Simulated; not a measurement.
# Rb: vibrational heat capacity

Rb in the orthorhombic space group Cmcm; a = 5.006 Å, b = 8.698 Å and c = 7.956 Å. The phonons behind the curve were computed with PBEsol by linear response on a 2 × 2 × 2 mesh of wavevectors (a plane-wave cutoff of 420 eV and 8 × 8 × 6 k-points), at the computed lattice constants.

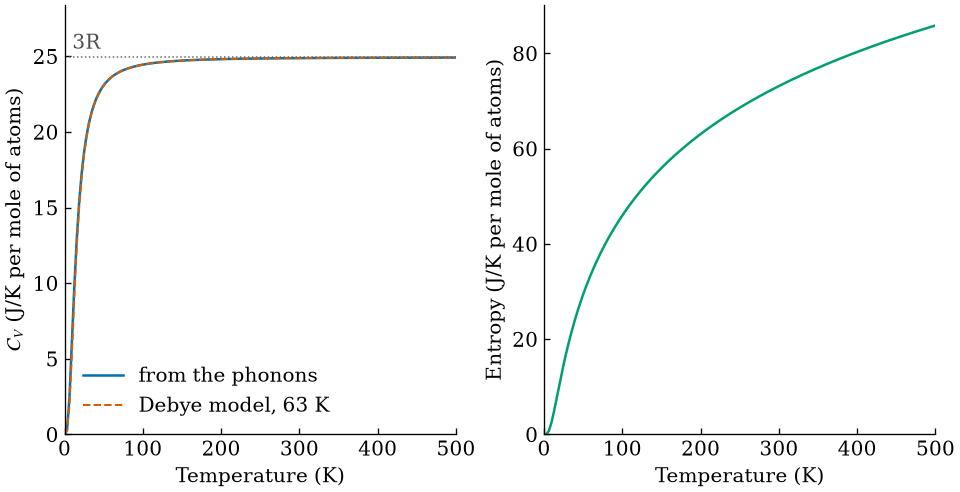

At 300 K the heat capacity is 24.9 J/K per mole of atoms, 100 % of the classical 3R = 24.9. Half of 3R is reached at 15 K and 90 % at 43 K. The highest phonon frequency is 52 cm⁻¹, which corresponds to 75 K: far below that temperature the stiffest modes are hardly excited. The dashed line is a Debye model with 63 K, taken from the second moment of the spectrum. It departs most near 9 K, where it is 0.8 J/K lower than the sum over the computed modes. The vibrational entropy at 300 K is 73.2 J/K per mole of atoms. The calculation is harmonic and at constant volume, so a measured heat capacity at constant pressure lies somewhat higher at high temperature.

This is not the usual form of Rb, which has the space group Im3̄m.

Measured cost: 2 min on 2 threads of Intel Xeon Platinum 8488C (Sapphire Rapids), shared host (DFPT phonons, PBEsol, Rb, 2 atoms, k-mesh 8×8×6, cutoff 420 eV, q-mesh 2×2×2).
